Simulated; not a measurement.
# HgSbS: from a guess to a relaxed structure, part 3 of 3

Where does this trial cell of HgSbS go when cell and atoms are let free?

DFT PBE, scalar-relativistic, plane waves, PAW. The steps go on from the part before.

## Step 4: Full relaxation

The end of the coarse run is made exact in the group found at a tolerance of 0.06 Å and reduced to its primitive cell.

input.yaml

```yaml
crystal:
  lattice:
    - [4.7477462994, 0.0, 0.0]
    - [-2.3738731497, 4.111668906, 0.0]
    - [0.0, 0.0, 3.9419755231]
  atoms:
    - { symbol: Hg, position: [0.0, 0.0, 0.5] }
    - { symbol: Sb, position: [0.6666666667, 0.3333333333, 0.0] }
    - { symbol: S, position: [0.3333333333, 0.6666666667, 0.0] }
basis:
  ecutwfc: 420
kpoints:
  mp_grid: { grid: [12, 12, 12] }
hamiltonian:
  xc: pbe
scf:
  occupations: { method: gaussian, width: 0.1 }
output:
  forces: true
  stress: true
  eigenvalues: true
relax:
  adjacent_minimum: "off"
  f_tol: 0.01
  max_steps: 80
  cell: { stress_tol: 0.05 }
```

Started as:

```console
> dft run input.yaml --threads 1 --pin off --max-ram 2560MiB --backend cpu --events-out ev --progress --plain --runs-dir out
```

What it wrote:

```text
Warning: RAYON_NUM_THREADS=1 ignored (pool sized by the plan → 1); use --threads N
Engine: dft, aarch64-unknown-linux-gnu
Pseudopotentials: kind: paw
Pseudopotential: Hg, paw, valence charge 20, recommended cutoff 420 eV (normal), Hg.paw
Pseudopotential: Sb, paw, valence charge 15, recommended cutoff 420 eV (normal), Sb.paw
Pseudopotential: S, paw, valence charge 6, recommended cutoff 420 eV (normal), S.paw
Functional definition: PBE
  parameter kappa = 0.804
  parameter beta = 0.06672455060314922
  exchange = pbe_x(kappa = kappa, mu = beta*pi^2/3)
  correlation = pbe_c(beta = beta)
Crystal: 3 atoms, lattice volume = 76.952 Å³
Basis set: ecut = 420 eV, 1495 PW (Γ), exchange–correlation on 64×64×54 points (8 copies of the dense FFT grid, shifted against one another)
Bands: 25, of which v1, the nominal top of the filled ones, is band 21 counted from 1 (20 counted from 0)
Symmetry: 12 space group operations
Space group: P-6m2 (ITA 187), of the structure as read, at distance tolerance 4.3e-5 Å
k-points: 133 of 1728 (time reversal used)
Non-local potential: Hg, projectors of the file, l = 0: 3, l = 1: 2, l = 2: 2, l = 3: 1
Non-local potential: Sb, projectors of the file, l = 0: 2, l = 1: 2, l = 2: 2, l = 3: 2
Non-local potential: S, projectors of the file, l = 0: 2, l = 1: 2, l = 2: 2
PAW form: soft (Blöchl's): semilocal exchange-correlation on the pseudo side does not see the compensation charge
PAW one-centre angular grid: Hg, 590 points (default); XC on 64 Gauss nodes
PAW one-centre angular grid: Sb, 590 points (default); XC on 64 Gauss nodes
PAW one-centre angular grid: S, 110 points (default); XC on 64 Gauss nodes
Initial density: superposition of atomic densities (neutral atoms: chi_scale 0, normalization atom), corrected by the library's trained network
Initial wavefunctions: pseudopotential atomic-orbital guess
Functional: x = pbe(κ = 0.804, μ = 0.2195149727645171), c = pbe(β = 0.06672455060314922)
SCF iter   1: F=—  HF=-21199.417174 eV  |F-HF|=—  |Δ(HF+E_count)|=         —  Δρ=2.26e-3  dr2=7.67e-3  ethr=1.77e-3  ⟨swp⟩=6.3  Hψ=14733  notcnv=0
preconditioner: auto → Kerker (q_TF=auto, 2.457 Å⁻¹)  [metal: Δε(μ)=0.034 eV  Ē_g=8.873 eV  σ=0.100 eV  W_gap=0.19  n_scr=20 (ndim 8)  ℏωp=20.3 eV  f_vac=0.000  D(μ)=1.22/eV (n_scr^D=8)]
SCF iter   2: F=—  HF=-21199.416270 eV  |F-HF|=—  |Δ(HF+E_count)|=   9.04e-4  Δρ=1.43e-3  dr2=3.65e-3  ethr=1.87e-5  ⟨swp⟩=2.0  Hψ=5374  notcnv=0
SCF iter   3: F=—  HF=-21199.415436 eV  |F-HF|=—  |Δ(HF+E_count)|=   8.33e-4  Δρ=3.63e-4  dr2=1.95e-4  ethr=8.91e-6  ⟨swp⟩=2.0  Hψ=4688  notcnv=0
SCF iter   4: F=—  HF=-21199.415420 eV  |F-HF|=—  |Δ(HF+E_count)|=   1.63e-5  Δρ=1.38e-4  dr2=2.98e-5  ethr=4.76e-7  ⟨swp⟩=2.0  Hψ=4715  notcnv=0
SCF iter   5: F=—  HF=-21199.415468 eV  |F-HF|=—  |Δ(HF+E_count)|=   4.81e-5  Δρ=5.63e-5  dr2=5.65e-6  ethr=7.27e-8  ⟨swp⟩=2.0  Hψ=4389  notcnv=0
SCF iter   6: F=—  HF=-21199.415469 eV  |F-HF|=—  |Δ(HF+E_count)|=   8.06e-7  Δρ=1.80e-5  dr2=5.69e-7  ethr=1.38e-8  ⟨swp⟩=2.0  Hψ=4086  notcnv=0
SCF iter   7: F=-21199.415469 eV  HF=-21199.415469 eV  |F-HF|=4.88e-9  |Δ(HF+E_count)|=   6.90e-8  Δρ=5.93e-6  dr2=4.30e-8  ethr=2.44e-10  ⟨swp⟩=6.9  Hψ=14505  notcnv=0
SCF 1 converged in 7 iterations: F = -21199.415469 eV  dr2 = 4.30e-8
relax step   1: F+E_penalty+E_count = -21199.41546907 eV  Δ(F+E_penalty+E_count) = +0.000e0 eV  max|allowed force component| = 5.243e-17 eV/Å  Δτ_max = 0.0000 Å  P = -0.043 GPa  Ω = 76.952 Å³  (7 SCF iters, dr2 threshold 1.00e-7 eV, accepted)
Crystal: 3 atoms, lattice volume = 76.633 Å³
Basis set: ecut = 420 eV, 1519 PW (Γ), exchange–correlation on 64×64×54 points (8 copies of the dense FFT grid, shifted against one another)
Initial density: handed on by an earlier stage of this run
Initial wavefunctions: those handed on with the density
iter 1 solved again at ethr=3.51e-7 eV; its pass at ethr=3.10e-3 eV (dr2=1.44e-4 eV) is discarded
SCF iter   1: F=—  HF=-21199.419130 eV  |F-HF|=—  |Δ(HF+E_count)|=         —  Δρ=3.63e-4  dr2=1.15e-4  ethr=3.51e-7  ⟨swp⟩=3.0  Hψ=20885  notcnv=0
preconditioner: auto → Kerker (q_TF=auto, 2.458 Å⁻¹)  [metal: Δε(μ)=0.035 eV  Ē_g=8.843 eV  σ=0.100 eV  W_gap=0.19  n_scr=20 (ndim 8)  ℏωp=20.3 eV  f_vac=0.000  D(μ)=1.17/eV (n_scr^D=8)]
SCF iter   2: F=—  HF=-21199.419162 eV  |F-HF|=—  |Δ(HF+E_count)|=   3.24e-5  Δρ=2.24e-4  dr2=4.95e-5  ethr=2.81e-7  ⟨swp⟩=1.0  Hψ=3325  notcnv=0
SCF iter   3: F=—  HF=-21199.419161 eV  |F-HF|=—  |Δ(HF+E_count)|=   1.58e-6  Δρ=5.92e-5  dr2=3.66e-6  ethr=1.21e-7  ⟨swp⟩=2.1  Hψ=4720  notcnv=0
SCF iter   4: F=—  HF=-21199.419162 eV  |F-HF|=—  |Δ(HF+E_count)|=   9.40e-7  Δρ=1.70e-5  dr2=3.40e-7  ethr=8.92e-9  ⟨swp⟩=2.0  Hψ=4846  notcnv=0
SCF iter   5: F=-21199.419162 eV  HF=-21199.419162 eV  |F-HF|=3.24e-8  |Δ(HF+E_count)|=   1.84e-7  Δρ=6.55e-6  dr2=4.55e-8  ethr=7.32e-10  ⟨swp⟩=5.4  Hψ=13043  notcnv=0
SCF 2 converged in 5 iterations: F = -21199.419162 eV  dr2 = 4.55e-8
relax step   2: F+E_penalty+E_count = -21199.41916188 eV  Δ(F+E_penalty+E_count) = -3.693e-3 eV  max|allowed force component| = 5.212e-16 eV/Å  Δτ_max = 0.0000 Å  P = -0.211 GPa  Ω = 76.633 Å³  energy of the carried Pulay correction = +6.363e-5 eV  (5 SCF iters, dr2 threshold 3.00e-7 eV, accepted)
Crystal: 3 atoms, lattice volume = 73.770 Å³
Basis set: ecut = 420 eV, 1441 PW (Γ), exchange–correlation on 64×64×54 points (8 copies of the dense FFT grid, shifted against one another)
iter 1 solved again at ethr=5.77e-6 eV; its pass at ethr=3.10e-3 eV (dr2=2.36e-3 eV) is discarded
SCF iter   1: F=—  HF=-21199.423963 eV  |F-HF|=—  |Δ(HF+E_count)|=         —  Δρ=1.53e-3  dr2=2.28e-3  ethr=5.77e-6  ⟨swp⟩=2.5  Hψ=20591  notcnv=0
preconditioner: auto → Kerker (q_TF=auto, 2.474 Å⁻¹)  [metal: Δε(μ)=0.014 eV  Ē_g=8.942 eV  σ=0.100 eV  W_gap=0.08  n_scr=20 (ndim 8)  ℏωp=20.7 eV  f_vac=0.000  D(μ)=1.17/eV (n_scr^D=6)]
SCF iter   2: F=—  HF=-21199.423722 eV  |F-HF|=—  |Δ(HF+E_count)|=   2.41e-4  Δρ=8.98e-4  dr2=8.25e-4  ethr=5.55e-6  ⟨swp⟩=1.0  Hψ=3331  notcnv=0
SCF iter   3: F=—  HF=-21199.423654 eV  |F-HF|=—  |Δ(HF+E_count)|=   6.82e-5  Δρ=2.42e-4  dr2=6.12e-5  ethr=2.01e-6  ⟨swp⟩=2.0  Hψ=4387  notcnv=0
SCF iter   4: F=—  HF=-21199.423693 eV  |F-HF|=—  |Δ(HF+E_count)|=   3.96e-5  Δρ=6.89e-5  dr2=4.14e-6  ethr=1.49e-7  ⟨swp⟩=2.0  Hψ=4570  notcnv=0
SCF iter   5: F=—  HF=-21199.423695 eV  |F-HF|=—  |Δ(HF+E_count)|=   1.26e-6  Δρ=2.46e-5  dr2=4.64e-7  ethr=1.01e-8  ⟨swp⟩=2.0  Hψ=4623  notcnv=0
SCF iter   6: F=-21199.423695 eV  HF=-21199.423695 eV  |F-HF|=6.96e-9  |Δ(HF+E_count)|=   1.26e-7  Δρ=6.03e-6  dr2=3.58e-8  ethr=7.32e-10  ⟨swp⟩=5.5  Hψ=13764  notcnv=0
SCF 3 converged in 6 iterations: F = -21199.423695 eV  dr2 = 3.58e-8
relax step   3: F+E_penalty+E_count = -21199.42369487 eV  Δ(F+E_penalty+E_count) = -4.533e-3 eV  max|allowed force component| = 5.089e-17 eV/Å  Δτ_max = 0.0000 Å  P = +0.331 GPa  Ω = 73.770 Å³  energy of the carried Pulay correction = +6.716e-4 eV  (6 SCF iters, dr2 threshold 3.00e-7 eV, accepted)
Crystal: 3 atoms, lattice volume = 74.935 Å³
Basis set: ecut = 420 eV, 1477 PW (Γ), exchange–correlation on 64×64×54 points (8 copies of the dense FFT grid, shifted against one another)
iter 1 solved again at ethr=8.21e-7 eV; its pass at ethr=3.10e-3 eV (dr2=3.37e-4 eV) is discarded
SCF iter   1: F=—  HF=-21199.424537 eV  |F-HF|=—  |Δ(HF+E_count)|=         —  Δρ=5.34e-4  dr2=3.16e-4  ethr=8.21e-7  ⟨swp⟩=2.1  Hψ=20332  notcnv=0
preconditioner: auto → Kerker (q_TF=auto, 2.467 Å⁻¹)  [metal: Δε(μ)=0.005 eV  Ē_g=8.918 eV  σ=0.100 eV  W_gap=0.03  n_scr=20 (ndim 8)  ℏωp=20.6 eV  f_vac=0.000  D(μ)=1.17/eV (n_scr^D=8)]
SCF iter   2: F=—  HF=-21199.424500 eV  |F-HF|=—  |Δ(HF+E_count)|=   3.72e-5  Δρ=3.03e-4  dr2=1.08e-4  ethr=7.72e-7  ⟨swp⟩=1.2  Hψ=3435  notcnv=0
SCF iter   3: F=—  HF=-21199.424531 eV  |F-HF|=—  |Δ(HF+E_count)|=   3.13e-5  Δρ=8.68e-5  dr2=7.89e-6  ethr=2.63e-7  ⟨swp⟩=2.0  Hψ=4513  notcnv=0
SCF iter   4: F=—  HF=-21199.424532 eV  |F-HF|=—  |Δ(HF+E_count)|=   1.03e-6  Δρ=2.05e-5  dr2=4.07e-7  ethr=1.92e-8  ⟨swp⟩=2.2  Hψ=4403  notcnv=0
SCF iter   5: F=-21199.424532 eV  HF=-21199.424532 eV  |F-HF|=7.42e-9  |Δ(HF+E_count)|=   1.41e-7  Δρ=7.31e-6  dr2=5.78e-8  ethr=7.32e-10  ⟨swp⟩=5.4  Hψ=13409  notcnv=0
SCF 4 converged in 5 iterations: F = -21199.424532 eV  dr2 = 5.78e-8
relax step   4: F+E_penalty+E_count = -21199.42453240 eV  Δ(F+E_penalty+E_count) = -8.375e-4 eV  max|allowed force component| = 6.723e-16 eV/Å  Δτ_max = 0.0000 Å  P = -0.065 GPa  Ω = 74.935 Å³  energy of the carried Pulay correction = +4.194e-4 eV  (5 SCF iters, dr2 threshold 3.00e-7 eV, accepted)
Crystal: 3 atoms, lattice volume = 74.763 Å³
iter 1 solved again at ethr=4.68e-8 eV; its pass at ethr=3.10e-3 eV (dr2=1.92e-5 eV) is discarded
SCF iter   1: F=—  HF=-21199.424568 eV  |F-HF|=—  |Δ(HF+E_count)|=         —  Δρ=7.06e-5  dr2=5.64e-6  ethr=4.68e-8  ⟨swp⟩=3.0  Hψ=18460  notcnv=0
preconditioner: auto → Kerker (q_TF=auto, 2.468 Å⁻¹)  [metal: Δε(μ)=0.017 eV  Ē_g=8.918 eV  σ=0.100 eV  W_gap=0.10  n_scr=20 (ndim 8)  ℏωp=20.6 eV  f_vac=0.000  D(μ)=1.18/eV (n_scr^D=8)]
SCF iter   2: F=—  HF=-21199.424607 eV  |F-HF|=—  |Δ(HF+E_count)|=   3.98e-5  Δρ=3.99e-5  dr2=1.89e-6  ethr=1.37e-8  ⟨swp⟩=1.1  Hψ=3378  notcnv=0
SCF iter   3: F=—  HF=-21199.424607 eV  |F-HF|=—  |Δ(HF+E_count)|=   2.20e-7  Δρ=1.10e-5  dr2=1.10e-7  ethr=4.62e-9  ⟨swp⟩=2.0  Hψ=4546  notcnv=0
SCF iter   4: F=-21199.424607 eV  HF=-21199.424607 eV  |F-HF|=1.62e-9  |Δ(HF+E_count)|=   1.27e-8  Δρ=2.31e-6  dr2=4.37e-9  ethr=2.57e-11  ⟨swp⟩=4.1  Hψ=14917  notcnv=0
SCF 5 converged in 4 iterations: F = -21199.424607 eV  dr2 = 4.37e-9
relax step   5: F+E_penalty+E_count = -21199.42460723 eV  Δ(F+E_penalty+E_count) = -7.483e-5 eV  max|allowed force component| = 5.937e-16 eV/Å  Δτ_max = 0.0000 Å  P = -0.002 GPa  Ω = 74.763 Å³  energy of the carried Pulay correction = +4.565e-4 eV  (4 SCF iters, dr2 threshold 1.05e-8 eV, accepted)
Basis set: ecut = 420 eV, 1477 PW (Γ), exchange–correlation on 72×72×54 points (8 copies of the dense FFT grid, shifted against one another)
Initial wavefunctions: pseudopotential atomic-orbital guess (no wavefunctions were taken with the density)
iter 1 solved again at ethr=5.44e-8 eV; its pass at ethr=3.10e-3 eV (dr2=2.23e-5 eV) is discarded
SCF iter   1: F=—  HF=-21199.423996 eV  |F-HF|=—  |Δ(HF+E_count)|=         —  Δρ=1.37e-4  dr2=8.50e-7  ethr=5.44e-8  ⟨swp⟩=3.8  Hψ=23749  notcnv=0
preconditioner: auto → Kerker (q_TF=auto, 2.468 Å⁻¹)  [metal: Δε(μ)=0.017 eV  Ē_g=8.919 eV  σ=0.100 eV  W_gap=0.10  n_scr=20 (ndim 8)  ℏωp=20.6 eV  f_vac=0.000  D(μ)=1.18/eV (n_scr^D=8)]
SCF iter   2: F=—  HF=-21199.424114 eV  |F-HF|=—  |Δ(HF+E_count)|=   1.18e-4  Δρ=6.99e-5  dr2=2.18e-7  ethr=2.07e-9  ⟨swp⟩=2.2  Hψ=4893  notcnv=0
SCF iter   3: F=—  HF=-21199.424142 eV  |F-HF|=—  |Δ(HF+E_count)|=   2.79e-5  Δρ=3.96e-6  dr2=2.35e-9  ethr=5.32e-10  ⟨swp⟩=2.0  Hψ=4632  notcnv=0
SCF iter   4: F=—  HF=-21199.424142 eV  |F-HF|=—  |Δ(HF+E_count)|=   4.35e-8  Δρ=7.65e-7  dr2=2.50e-10  ethr=5.74e-12  ⟨swp⟩=2.0  Hψ=6013  notcnv=0
SCF iter   5: F=—  HF=-21199.424142 eV  |F-HF|=—  |Δ(HF+E_count)|=   1.50e-9  Δρ=1.77e-7  dr2=4.10e-11  ethr=1.00e-12  ⟨swp⟩=7.3  Hψ=16669  notcnv=0
SCF iter   6: F=-21199.424142 eV  HF=-21199.424142 eV  |F-HF|=1.09e-11  |Δ(HF+E_count)|=  2.91e-11  Δρ=6.63e-8  dr2=3.51e-12  ethr=1.00e-12  ⟨swp⟩=6.0  Hψ=14091  notcnv=0
SCF 6 converged in 6 iterations: F = -21199.424142 eV  dr2 = 3.51e-12
relax step   6: F+E_penalty+E_count = -21199.42414155 eV  Δ(F+E_penalty+E_count) = +4.657e-4 eV  max|allowed force component| = 5.659e-16 eV/Å  Δτ_max = 0.0000 Å  P = -0.003 GPa  Ω = 74.763 Å³  stress off target by 6.92e-3 GPa  SCF on the basis re-selected at this cell (its energy is not comparable with the rows above)  (6 SCF iters)
basis re-selected at this cell: Δ(F+E_penalty+E_count) = +4.657e-4 eV, ΔP = -0.001 GPa vs the last step (what re-selecting the basis moved, of the pressure what is left beyond the Pulay correction that the steps carried, after the strain that the cell walked since its last selection, with what the two solves' SCF thresholds leave and, on support functions, any second-order correction that the steps lacked; it is no measure of the basis error at this ecutwfc). The dense FFT grid was sized anew with the basis: this SCF ran on 36×36×27 points, the steps before it on 32×32×27, so part of this shift can come from that change (see relax.cell in the input reference). This SCF's stress stands 6.92e-3 GPa from its target on what of the cell is left free (relax.cell.stress_tol is 5.00e-2 GPa) and its largest allowed force component is 5.66e-16 eV/Å (relax.f_tol is 1.00e-2 eV/Å): within both
SCF converged after 6 iterations
Free energy (F): -21199.424142 eV
Harris-Foulkes:  -21199.424142 eV  (|F-HF|=1.09e-11)
Internal energy: -21199.418253 eV  (E = F + TS)
E sigma→0 (E₀):  -21199.421197 eV
Entropy (-TS):   -0.005889 eV (-1.963 meV/atom)
Fermi energy:    10.131330 eV
--- Per-component energies (eV) ---
  E_band       = -617.594325
  E_kinetic    = 915.550489
  E_local      = -4677.302132  (includes V_loc(G=0)·N_el)
  E_nonlocal   = 462.519785
  E_hartree    = 2033.338928
  E_xc         = -455.052653
  E_vxc        = -444.586884  (∫ρ·V_xc dr)
  E_paw        = -15119.445496  (= ΣΔE_a)
  E_vpaw       = -940.454416  (= ΣTr[D̂ρ^β])
  E_aug_tail   = 0.000933  (compensation charges beyond the density's cutoff)
  E_ewald      = -4359.028105
  E_smearing   = -0.005889  (= −TS)
  E_closure    = 0.000000  (closes the sum)
  Σ components = -21199.424142   (vs F -21199.424142, Δ=0.00e0)
--- Forces (eV/Å), atoms counted from 1 ---
  atom   1  Hg     0.00000000    -0.00000000     0.00000000
  atom   2  Sb    -0.00000000    -0.00000000     0.00000000
  atom   3  S     -0.00000000     0.00000000     0.00000000
  max |Σ_I F_I| component: 2.13e-16 eV/Å
--- Stress (GPa, compression-positive) ---
       -0.000328       0.000000       0.000000
        0.000000      -0.000328       0.000000
        0.000000       0.000000      -0.006919
  P = ⅓ Tr σ = -0.0025 GPa (-0.025 kbar)
--- Band table (eV; the first three rows and the last of 133) ---
  k-point 0: bands = ["-104.1743", "-52.6485", "-52.6110", "-52.6110", "-19.5363", "-19.5363", "-19.4537", "-19.4537", "-19.4411", "-3.4431", "1.9777", "3.6102", "3.6121", "3.6121", "3.9667", "3.9667", "6.6774", "6.6774", "8.0609", "8.2527", "9.5224", "9.5224", "12.5616", "15.4962", "18.5665"]
  k-point 1: bands = ["-104.1743", "-52.6486", "-52.6110", "-52.6110", "-19.5363", "-19.5363", "-19.4540", "-19.4540", "-19.4398", "-3.4131", "2.0152", "3.6301", "3.6301", "3.6366", "3.9413", "3.9413", "6.6719", "6.6719", "7.3725", "8.8329", "9.6171", "9.6171", "12.2632", "15.8779", "18.2377"]
  k-point 2: bands = ["-104.1743", "-52.6489", "-52.6110", "-52.6110", "-19.5362", "-19.5362", "-19.4550", "-19.4550", "-19.4362", "-3.3287", "2.1248", "3.6802", "3.6802", "3.7042", "3.8740", "3.8740", "6.5568", "6.6552", "6.6552", "9.3760", "9.8895", "9.8895", "11.6403", "16.6219", "17.5116"]
  k-point 132: bands = ["-104.1742", "-52.6503", "-52.6109", "-52.6109", "-19.5359", "-19.5347", "-19.4592", "-19.4591", "-19.4204", "-2.2870", "0.5893", "3.8153", "3.8187", "3.8836", "4.1349", "4.2288", "4.9681", "7.0144", "7.2415", "7.4374", "9.4161", "11.2886", "12.4164", "15.2072", "15.2602"]
--- Relaxed structure (5 steps of the walk, 5 accepted, 1 SCFs on fresh bases) ---
  F+E_penalty+E_count = -21199.42414155 eV   max|allowed force component| = 5.659e-16 eV/Å   (the final SCF, on the basis selected at the relaxed cell)
  cell:  # Å, volume = 74.7630 Å³
    - [4.789673388890886, -1.433167252959441e-34, 0.0]
    - [-2.394836694445443, 4.147978830609811, 0.0]
    - [0.0, 0.0, 3.763087290219102]
  atoms:
    - { symbol: Hg, position: [2.0947481721270567e-34, 1.6654431740310807e-34, 0.49999999999999994] }
    - { symbol: Sb, position: [0.6666666666666666, 0.3333333333333333, 0.0] }
    - { symbol: S, position: [0.3333333333333333, 0.6666666666666666, 0.0] }
```

Wall time 2.1 min (1 thread of Arm Neoverse V2, shared host); peak memory 0.54 GiB.

Relaxation path:

| step | E - E(step 1) (eV/cell) | largest force component (eV/Å) | pressure (GPa) | volume (Å³) |
| --- | --- | --- | --- | --- |
| 1 | 0.0000 | 0.0000 | -0.04 | 76.95 |
| 2 | -0.0037 | 0.0000 | -0.21 | 76.63 |
| 3 | -0.0082 | 0.0000 | 0.33 | 73.77 |
| 4 | -0.0091 | 0.0000 | -0.06 | 74.94 |
| 5 | -0.0091 | 0.0000 | 0.00 | 74.76 |
| 6 | -0.0087 | 0.0000 | 0.00 | 74.76 |

Step 1 is the start. Step 6 repeats the geometry before it on a plane-wave basis chosen anew for that cell, so its energy need not be comparable with the rows above.

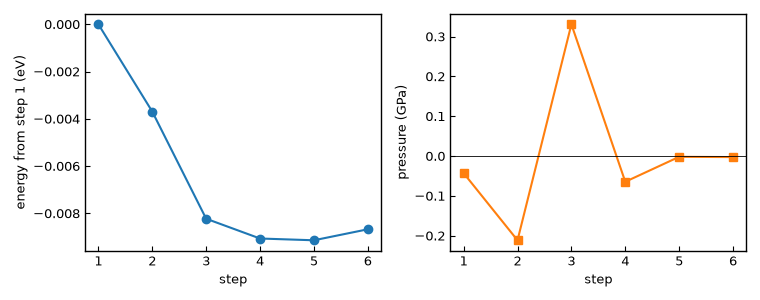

Energy and pressure along the relaxation.

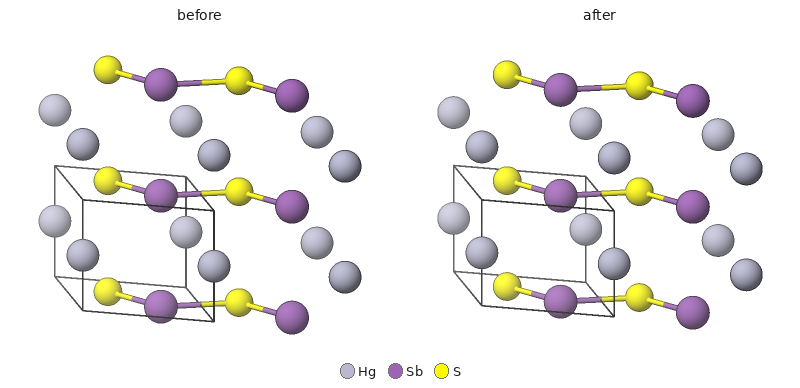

Before and after, at one scale.

|  | before | after | change |
| --- | --- | --- | --- |
| a (Å) | 4.748 | 4.790 | +0.9 % |
| b (Å) | 4.748 | 4.790 | +0.9 % |
| c (Å) | 3.942 | 3.763 | -4.5 % |
| volume (Å³/atom) | 25.65 | 24.92 | -2.8 % |
| shortest distance (Å) | 2.741 | 2.765 | +0.9 % |
| space group (0.01 Å) | P-6m2 | P-6m2 | same |

The run keeps the 12 symmetry operations of the start, so it could not have lowered the symmetry.

## Step 5: A further run, with the input changed

input.yaml

```yaml
crystal:
  lattice:
    - [4.7896733889, 0.0, 0.0]
    - [-2.3948366944, 4.1479788306, 0.0]
    - [0.0, 0.0, 3.7630872902]
  atoms:
    - { symbol: Hg, position: [0.0, 0.0, 0.5] }
    - { symbol: Sb, position: [0.6666666667, 0.3333333333, 0.0] }
    - { symbol: S, position: [0.3333333333, 0.6666666667, 0.0] }
basis:
  ecutwfc: 420
kpoints:
  mp_grid: { grid: [12, 12, 12] }
hamiltonian:
  xc: pbe
scf:
  occupations: { method: gaussian, width: 0.1 }
  max_iter: 80
output:
  forces: true
  eigenvalues: true
  stress: true
total_charge: -4
```

Started as:

```console
> dft run input.yaml --threads 1 --pin off --max-ram 2560MiB --backend cpu --events-out ev --progress --plain --runs-dir out
```

What it wrote (excerpt; [...] marks lines left out):

```text
Warning: RAYON_NUM_THREADS=1 ignored (pool sized by the plan → 1); use --threads N
[...]
[... 5 set-up lines as earlier in the session ...]
[...]
Crystal: 3 atoms, lattice volume = 74.763 Å³
[...]
Fermi energy:    12.547918 eV
[...]
--- Forces (eV/Å), atoms counted from 1 ---
  atom   1  Hg    -0.00000000     0.00000000     0.00000000
  atom   2  Sb    -0.00000000    -0.00000000     0.00000000
  atom   3  S      0.00000000    -0.00000000     0.00000000
[...]
--- Stress (GPa, compression-positive) ---
       18.038353      -0.000000       0.000000
       -0.000000      18.038353       0.000000
        0.000000       0.000000       6.784125
  P = ⅓ Tr σ = 14.2869 GPa (142.869 kbar)
--- Band table (eV; the first three rows and the last of 133) ---
[... band rows left out ...]
[...]
```

Run time: 31 s. Hardware: 1 thread of Arm Neoverse V2, shared host; peak memory 0.52 GiB.

## Step 6: Checking the result

This run ends as converged. Convergence says nothing about whether the input makes sense.

The suspect setting: total_charge is -4. The net charge is not the one intended, so the run treats another number of electrons.

To undo it: delete total_charge (the default then holds).

```
    run     ending   energy change  pressure (GPa)  gap (eV)  force (eV/Å)  cycles     time
 step 4  converged               -             0.0      0.00          0.00       -  2.1 min
altered  converged  not comparable            14.3      0.00          0.00      11     31 s
```

A change of charge puts the total energy on another scale; the pressure goes from 0.0 to 14.3 GPa. A charged periodic cell is neutralised by a uniform background, so its energy and pressure also depend on the cell's size.

## Step 7: Results

This closing draws on all 3 parts. Changes of volume or cell count from the first structure of part 1.

| quantity | value |
| --- | --- |
| symmetry at the end (tolerance 0.05 Å) | space group P-6m2 (No. 187) |
| conventional cell | a = 4.790 Å, b = 4.790 Å, c = 3.763 Å, α = 90.00°, β = 90.00°, γ = 120.00° |
| volume | 24.92 Å³/atom |
| energy over the elements | +0.19 eV/atom |
| gap on the mesh | none (metal) |

What this shows: The space group P-6m2 (No. 187) is kept, and the volume per atom grows by 1.6 % from the first guess. The formation energy is positive, so the separate elements lie lower. No finished test with a distortion of lower symmetry is shown, so the end may be a saddle point. Spin-orbit coupling is left out for Hg, Sb. The final runs have no spin polarisation, so no magnetic state was tried and one may lie lower.
